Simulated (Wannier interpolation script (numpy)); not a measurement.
# Pd: spin Hall effect against filling

Pd in the cubic space group Im3̄m, with a = 3.145 Å. PBEsol with spin–orbit coupling in the unnamed code, Wannier interpolation from 6 × 6 × 6 to 114 × 114 × 114 k-points, with Fermi occupations at 300 K. σ^z_xy is the flow along x of spin along z, driven by a field along y. Values are in (ħ/e) S/cm and double in the other common unit, ħ/2e. In this cubic crystal one number holds for every such set of perpendicular axes, up to the sign.

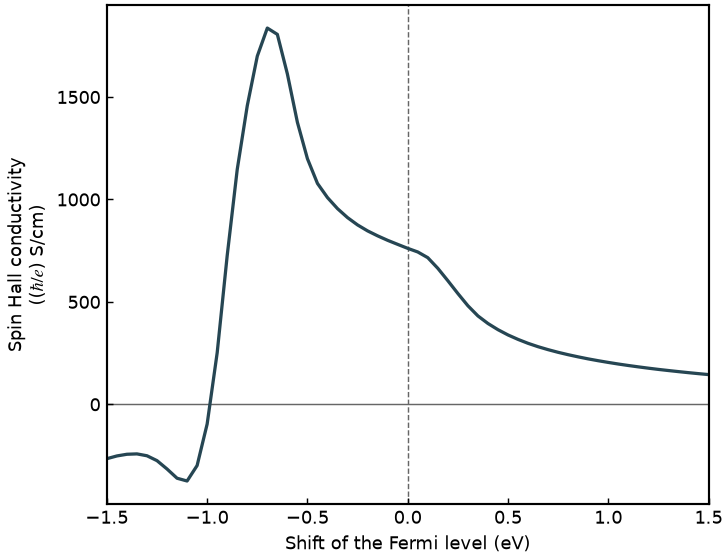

At the Fermi level the spin Hall conductivity is 761 (ħ/e) S/cm. Within 0.1 eV to either side it stays between 716 and 800 (ħ/e) S/cm. The curve crosses zero at about −1.00 eV. The curve lies farthest from zero at −0.70 eV, with 1840 (ħ/e) S/cm. Other potentials or Wannier functions can move such values by a tenth or more. Small kinks in the curve can come from the finite mesh. Across the transition series the intrinsic value tends to be negative up to about half filling of the d shell and positive beyond. Pd, with 10 valence electrons, follows that rule. Shifting the Fermi level leaves the bands as they are, which real doping does only roughly. Impurity scattering (skew scattering, side jump) isn't included. Pd normally takes another structure (Fm3̄m).

The underlying crystal structure is not the ambient form of Pd, or its cell was measured under non-ambient conditions.

Values given without a source come from calculations.

Measured cost: 40 s on 2 threads of Arm Neoverse V1, shared host (Wannier interpolation script, sums over meshes up to 114×114×114, PBEsol, spin-orbit, Pd, 1 atom, k-mesh 6×6×6, cutoff 420 eV). The earlier runs whose files it reads are not counted.
